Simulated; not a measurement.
# The substitutional impurity Br_S in ZnS (F-43m) at charge 0, part 2 of 2

Aim: the structure, spin and electronic states of Br_S in ZnS (F-43m) with charge 0. The model is a cell of 54 host atoms with 1 S taken out and 1 Br put in.

Plane-wave PAW DFT, r2SCAN; relaxation and single points of a defect supercell.

So far: The structure; Relaxing the atoms, r2SCAN.

**2. Relaxing the atoms, r2SCAN (continued)**

Level of this step: plane-wave PAW DFT, r2SCAN; relaxation of all atoms of a defect supercell; PAW set soft_1.

Relaxation path:

| step | energy less that of the first step (eV) | largest force component (eV/Å) |
| --- | --- | --- |
| 1 | 0.0000 | 1.7535 |
| 2 | -1.0828 | 0.8596 |
| 3 | -1.4846 | 0.0604 |
| 4 | -1.4881 | 0.0206 |
| 5 | -1.4884 | 0.0068 |

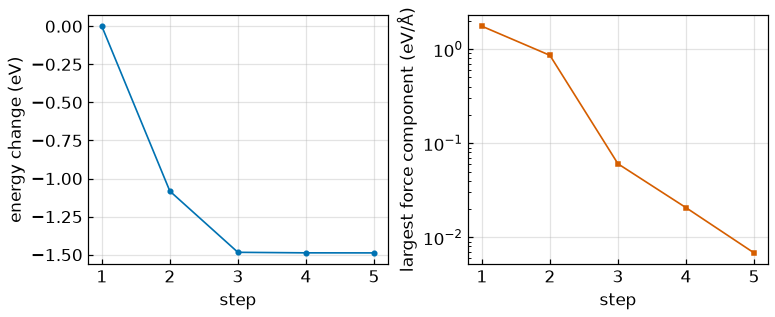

Energy and largest force along the relaxation.

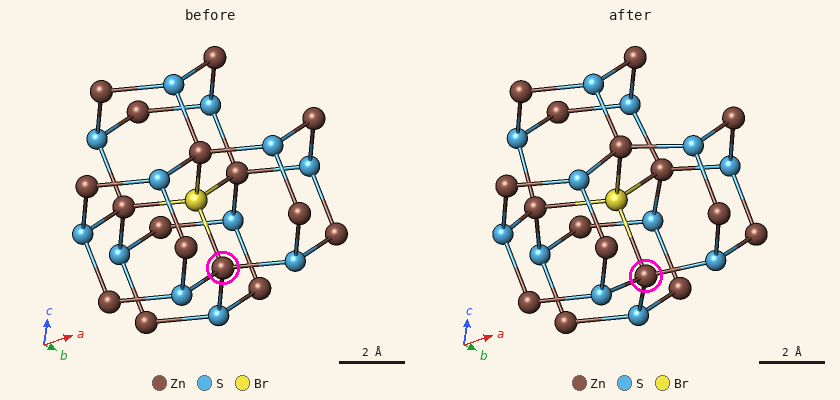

Before and after: the atoms that start within 5 Å of the centre. Zn33, which moves most, is ringed if it is among them.

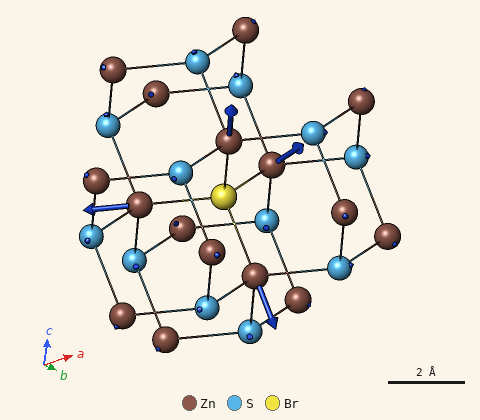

Displacements in the relaxation from the typed sites near the centre, exaggerated, the mean shift taken out; the longest in the cell stands for 0.29 Å.

The atoms that moved most (Å, from the sites as typed, ahead of the random displacement, the mean shift of all atoms taken out):

| atom | dx | dy | dz | length |
| --- | --- | --- | --- | --- |
| Zn33 | -0.167 | -0.167 | 0.163 | 0.287 |
| Zn29 | -0.165 | 0.161 | -0.166 | 0.284 |
| Zn17 | 0.161 | -0.164 | -0.165 | 0.283 |
| Zn35 | 0.160 | 0.162 | 0.161 | 0.279 |
| S28 | -0.017 | 0.017 | 0.017 | 0.030 |
| S12 | 0.016 | 0.017 | -0.017 | 0.029 |
| S14 | 0.021 | -0.011 | 0.016 | 0.029 |
| S26 | -0.011 | 0.020 | 0.016 | 0.029 |

The largest force component ends at 0.0068 eV/Å, within the tolerance of 0.02 eV/Å. The energy fell by 1.49 eV, counted from the randomly displaced start.

Neighbours of Br10 at the end:

| atom | distance (Å) |
| --- | --- |
| Zn35 | 2.598 |
| Zn17 | 2.622 |
| Zn29 | 2.623 |
| Zn33 | 2.626 |
| S16 | 3.823 |
| S12 | 3.823 |
| S28 | 3.824 |
| S22 | 3.830 |
| S14 | 3.831 |
| S26 | 3.831 |
| S52 | 3.831 |
| S48 | 3.831 |
| S6 | 3.831 |
| S46 | 3.840 |
| S8 | 3.840 |
| S4 | 3.841 |

**3. Single point**

Defect states can disperse in a cell of this size, so the energy is taken again at a 2×2×2 shifted mesh, on the relaxed structure. This run also reports how far each state near the gap is spread, and the spin density at the nuclei.

The sampling is now a 2×2×2 shifted mesh.

The input, q0_M1.point/input.yaml:

```yaml
crystal:
  checkpoint: "../q0_M1.relax.run"
  host: checkpoint
basis:
  ecutwfc: 500
  xc_grid: 2
hamiltonian:
  xc: r2scan
  pseudopotentials: { kind: paw, paw: { folder: soft_1 } }
kpoints:
  mp_grid: { grid: [2, 2, 2], shift: [0.5, 0.5, 0.5] }
magnetization:
  spin_polarized: true
  initial_magnetization: 1
  spin_locking: { lock_magnetization: hard }
scf:
  occupations: { method: fermi_dirac, width: 0.01 }
  max_iter: 60
output:
  forces: true
  eigenvalues: true
  charged_corrections:
    epsilon: 6.09
    static_epsilon: 9.21
    defect_position: [0.25, 0.583333, 0.583333]
  eigenstates: { localisation: true }
  populations: true
  efg: {}
checkpoint:
  read: "../q0_M1.relax.run"
  write: "../q0_M1.point.run"
  compress: false
  write_wavefunctions: false
  write_every: 100000
```

The run is started by

```console
$ dft run input.yaml --threads 4 --pin off --max-ram 15073MiB --backend cpu --events-out ev --progress --plain --runs-dir out
```

Numbers of over 12 decimals in the logs are rounded to 6 here.

The program printed:

```text
[...]
crystal.checkpoint: the structure is that of <dir>, a `relax` run, at its step 5: its result, under r2scan at a charge of 0 e; 54 atoms read, 0 with a starting moment; crystal.structure_sha256 for this input is
[...]
Crystal: 54 atoms, lattice volume = 1057.178 Å³
Basis set: ecut = 500 eV, 26813 PW (Γ), exchange–correlation on 180×180×180 points (8 copies of the dense FFT grid, shifted against one another)
Bands: 298, of which v1, the nominal top of the filled ones, is band 244 counted from 1 (243 counted from 0)
Symmetry: 1 space group operations
[...]
k-points: 4 of 8 (time reversal used)
[...]
Stability of the state it starts from, as read at its close in the collinear treatment: not read, because the mixer in use, unlike msr1, does not test its closes by its own steps (another_mixer); its run was given moments
Starting moments: Σ|m| = 1 μB on 54 of 54 sites; this step starts from the density that it was given
[...]
SCF iter  12: F=-116187.406711 eV  HF=-116187.406711 eV  |F-HF|=9.91e-9  |Δ(HF+E_count)|=   5.02e-9  Δρ=7.58e-7 (↑7.44e-7 ↓7.58e-7)  dr2=1.59e-8  dr2_τ=9.11e-11  dr2_m=8.17e-11  M=1.000 μB ∫|m|=1.016 μB  ethr=5.60e-12  ⟨swp⟩=3.0  Hψ=6048  notcnv=0
SCF 1 converged in 12 iterations: F = -116187.406711 eV  dr2 = 1.59e-8
[...]
this state was not tested for a lower state beside it, because the mixer in use, unlike msr1, does not test its closes by its own steps (another_mixer; see scf.mixing.algorithm and scf.lower_state_search)
SCF converged after 12 iterations
Magnetization: 1.0000 μB (244.0000 up, 243.0000 down)
Absolute magnetization: 1.0301 μB (∫|ρ↑−ρ↓|, with the PAW one-centre terms)
[...]
Per-site moments (μB) at R_I (Å): [(0.00495953, 0.958469), (0.00833127, 0.956294), (0.00538623, 0.954161), [... 51 left out ...]
Free energy (F): -116187.406711 eV
[...]
Internal energy: -116187.399839 eV  (E = F + TS)
E sigma→0 (E₀):  -116187.403275 eV
Entropy (-TS):   -0.006872 eV (-0.127 meV/atom)
Fermi energy:    9.103951 (↑ 9.456886, ↓ 7.153211) eV
[...]
--- Forces (eV/Å), atoms counted from 1 ---
  atom   1  Zn     0.01304107     0.04775999     0.04706782
  atom   2  S     -0.05263402    -0.02102725    -0.01900392
  [... 7 atoms left out ...]
  atom  10  Br    -0.04566721    -0.04346630    -0.04208369
  [... 1 atom left out ...]
  atom  12  S     -0.04085081    -0.03820293    -0.05414380
  [... 1 atom left out ...]
  atom  14  S     -0.02189050    -0.03398160    -0.04927655
  [... 1 atom left out ...]
  atom  16  S     -0.03695328    -0.05008724    -0.03855674
  atom  17  Zn     0.07602927     0.00391781     0.00593988
  [... 11 atoms left out ...]
  atom  29  Zn     0.00583747     0.07424201     0.00774386
  [... 3 atoms left out ...]
  atom  33  Zn     0.00818294     0.01033318     0.07229899
  [... 1 atom left out ...]
  atom  35  Zn     0.08364793     0.07762720     0.08144585
  [... 12 atoms left out ...]
  atom  48  S     -0.05260359    -0.02321984    -0.03363558
  [... 3 atoms left out ...]
  atom  52  S     -0.05074107    -0.03354737    -0.02293019
  [... 2 atoms left out ...]
  max |Σ_I F_I| component: 5.36e-4 eV/Å
--- PAW observables at the nuclei: V_zz in 10²¹ V/m², potentials from the cell's mean, atoms counted from 1 ---
  [... 18 lines on atoms farther from the defect left out ...]
  atom  10  Br V_zz =    +0.620764   η = 0.1695   by run symmetry: allowed
            electrostatic potential = -4907.244924 V   contact ρ = 301241.185611 e/Å³   contact ρ_s (e/Å³): all electrons +2.309685, valence +2.329771
  [... 2 lines on atoms farther from the defect left out ...]
  atom  12  S  V_zz =    +1.167509   η = 0.0144   by run symmetry: allowed
[...]
atom  14  S  V_zz =    +1.211902   η = 0.2240   by run symmetry: allowed
[...]
atom  16  S  V_zz =    +1.174382   η = 0.0185   by run symmetry: allowed
[...]
atom  17  Zn V_zz =    +8.818515   η = 0.0330   by run symmetry: allowed
[...]
atom  29  Zn V_zz =    +8.846022   η = 0.0338   by run symmetry: allowed
[...]
atom  33  Zn V_zz =    +8.898267   η = 0.0329   by run symmetry: allowed
[...]
atom  35  Zn V_zz =    +8.615958   η = 0.0032   by run symmetry: allowed
[...]
atom  48  S  V_zz =    +1.190039   η = 0.2242   by run symmetry: allowed
[...]
atom  52  S  V_zz =    +1.192325   η = 0.2210   by run symmetry: allowed
[...]
--- Band table (eV; the first three rows and the last of 8) ---
[...]
[... further k-points left out ...]
--- Löwdin populations: 54 sites ---
  site symbol       q [e]    m [muB]
     0     Zn     10.6826     0.0110
     1      S      7.1329     0.0072
  [... 7 atoms left out ...]
     9     Br      7.6058     0.0036
  [... 1 atom left out ...]
    11      S      7.1273     0.0075
  [... 1 atom left out ...]
    13      S      7.1273     0.0074
  [... 1 atom left out ...]
    15      S      7.1274     0.0075
    16     Zn     10.7069     0.0253
  [... 11 atoms left out ...]
    28     Zn     10.7070     0.0253
  [... 3 atoms left out ...]
    32     Zn     10.7071     0.0254
  [... 1 atom left out ...]
    34     Zn     10.7064     0.0256
  [... 12 atoms left out ...]
    47      S      7.1274     0.0074
  [... 3 atoms left out ...]
    51      S      7.1274     0.0074
  [... 2 atoms left out ...]
  spilling = 0.011223 (of n_electrons = 487.000000)
```

Wall time 8.8 min (4 threads of Arm Neoverse V1, shared host); peak memory 8.1 GiB; 34 min of CPU time.

The column dr2 measures how far the density is from self-consistency, as an energy; F and HF (Harris–Foulkes) agree once it is small.

Under r2SCAN at a 2×2×2 shifted mesh the largest force component on this structure is 0.08 eV/Å.

From eigenstates.tsv, first k-point; energies on the run's zero. The participation number counts the atoms that a state is spread over, of 54; bands count from 0.

| spin | band | energy (eV) | occupation | participation | largest share on | share |
| --- | --- | --- | --- | --- | --- | --- |
| down | 237 | 4.939 | 1.00 | 37.6 | S26 | 0.04 |
| down | 238 | 5.056 | 1.00 | 41.2 | S36 | 0.04 |
| down | 239 | 5.127 | 1.00 | 41.8 | S36 | 0.04 |
| down | 240 | 5.128 | 1.00 | 41.8 | S36 | 0.04 |
| down | 241 | 5.544 | 1.00 | 39.5 | S30 | 0.04 |
| down | 242 | 5.544 | 1.00 | 39.5 | S54 | 0.04 |
| down | 243 | 8.755 | 0.00 | 52.7 | Zn35 | 0.03 |
| down | 244 | 9.474 | 0.00 | 46.2 | Zn35 | 0.04 |
| down | 245 | 9.644 | 0.00 | 49.5 | Zn35 | 0.04 |
| down | 246 | 9.685 | 0.00 | 42.5 | Zn33 | 0.04 |
| down | 247 | 9.829 | 0.00 | 44.0 | Zn33 | 0.05 |
| up | 239 | 5.119 | 1.00 | 41.8 | S36 | 0.04 |
| up | 240 | 5.119 | 1.00 | 41.8 | S36 | 0.04 |
| up | 241 | 5.536 | 1.00 | 39.5 | S24 | 0.04 |
| up | 242 | 5.536 | 1.00 | 39.5 | S54 | 0.04 |
| up | 243 | 8.704 | 1.00 | 52.4 | Zn35 | 0.03 |
| up | 244 | 9.412 | 0.99 | 43.9 | Zn35 | 0.04 |
| up | 245 | 9.587 | 0.00 | 49.3 | Zn35 | 0.04 |
| up | 246 | 9.636 | 0.00 | 43.3 | Zn33 | 0.04 |
| up | 247 | 9.787 | 0.00 | 43.2 | Zn33 | 0.06 |
| up | 248 | 9.789 | 0.00 | 43.2 | Zn17 | 0.05 |
| up | 249 | 9.832 | 0.00 | 41.1 | Zn35 | 0.08 |

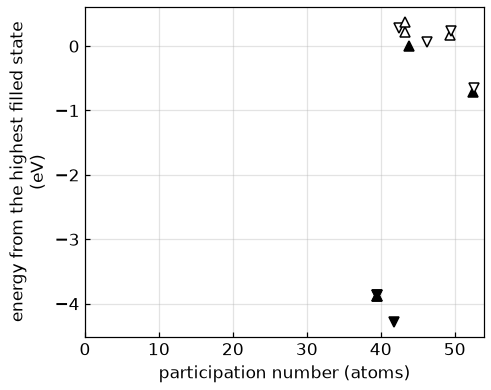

States next to the filling edge at the first k-point: energy against spread. Filled marks are occupied, open marks empty; triangles up and down are the spins.

Valence electrons by atom (Löwdin), nearest atoms first, with the excess over far atoms of the same element, which can also hold differences between inequivalent host sites (the log counts sites from 0):

| atom | distance from the centre (Å) | electrons | excess |
| --- | --- | --- | --- |
| Br10 | 0.01 | 7.606 | - |
| Zn35 | 2.61 | 10.706 | 0.023 |
| Zn17 | 2.61 | 10.707 | 0.023 |
| Zn33 | 2.62 | 10.707 | 0.023 |
| Zn29 | 2.62 | 10.707 | 0.023 |
| S52 | 3.83 | 7.127 | -0.005 |
| S48 | 3.83 | 7.127 | -0.005 |
| S16 | 3.83 | 7.127 | -0.005 |

The atoms' spheres hold 0.37 of the 1 μB, none over 0.02 μB.

Contact couplings A = (2/3) μ0 ge μB gN μN ρs / (2S h), for each element's most abundant magnetic isotope:

| atom | isotope | distance from the centre (Å) | contact spin density (e/Å³) | A (MHz) |
| --- | --- | --- | --- | --- |
| Br10 | 79Br | 0.01 | 2.31 | 384.6 |
| Zn35 | 67Zn | 2.61 | 1.57 | 65.2 |
| Zn33 | 67Zn | 2.62 | 1.42 | 59.2 |
| Zn29 | 67Zn | 2.62 | 1.42 | 59.2 |
| Zn17 | 67Zn | 2.61 | 1.42 | 59.1 |
| S28 | 33S | 3.83 | 0.848 | 43.2 |
| S16 | 33S | 3.83 | 0.845 | 43.0 |
| S12 | 33S | 3.83 | 0.845 | 43.0 |
| S26 | 33S | 3.84 | 0.747 | 38.0 |
| S14 | 33S | 3.83 | 0.746 | 38.0 |

From the caveats of place-levels on the r2SCAN run of this state at a 2×2×2 shifted mesh, each cut to its opening words:

- charge 0 (1 μB): a band-filling correction moves a carrier to the host's band edge, which changes its energy by -0.734 eV
- charge 0 (1 μB): its moments are held at its close (magnetization.spin_locking), by a field of 0.351 eV a Bohr magneton, and its energy and levels are of the state that this [...]
- charge 0 (1 μB): flagged: stability check not made

**4. Results**

| Property | Result |
| --- | --- |
| charge | 0 |
| total moment | 1.00 μB, locked in the input |
| energy gained in the first finished relaxation of this state as set up | 1.49 eV, from the randomly displaced start |
| largest displacement from the ideal sites | 0.29 Å |
| neighbours of Br10 | Zn 2.60, Zn 2.62, Zn 2.62, Zn 2.63, S 3.82, S 3.82, S 3.82, S 3.83, S 3.83, S 3.83, S 3.83, S 3.83, S 3.83, S 3.84 Å |
| move of Br10 off its site | 0.01 Å |
| states at the filling edge | filled in part |

**Reading.** At charge 0 the cell relaxes by 1.49 eV from its start (a figure that depends in part on that start) in its first finished relaxation; after the last one (r2SCAN) atoms stand up to 0.29 Å from the ideal sites. place-levels (r2SCAN) holds charge 0 at 1 μB, and puts (+1/0) at 2.70 eV (with band filling) and (0/−1) at 3.29 eV (with band filling) above the valence top, with a gap of 2.70 eV. The energy fell by 1.488 eV from the randomly displaced start; against the sites as typed, Zn33 ends farthest off, by 0.29 Å, once the mean shift is taken out. Under r2SCAN at a 2×2×2 shifted mesh, some levels at the filling edge are filled in part, under a smearing of 0.01 eV. Under r2SCAN at a 2×2×2 shifted mesh, the place-levels run that reads this state adds a band-filling term of -0.73 eV, which it does where it finds carriers beyond a band edge of the host. Under r2SCAN the spin or a carrier reads as spread out; as far as it is, those hyperfine couplings shrink as the cell grows and aren't those of a centre alone. Keep in mind: r2SCAN makes the gap too small and tends to spread out bound carriers.

[Logs are printed without paths, hosts, clocks, repeated set-up lines and the standing remarks that a program may print on its own settings, such as how far it seeks lower states.]

[Hosts, paths, dates, database ids (printed as entryN), source tags and the programs' standing remarks are cut or masked in the printed files.]

[A defect's name tells the site on which it was built; relaxed atoms can leave that site.]

[For some hosts the program warned that the k-mesh of the response run may be too coarse for force constants and the static dielectric constant; such warnings are not shown here.]
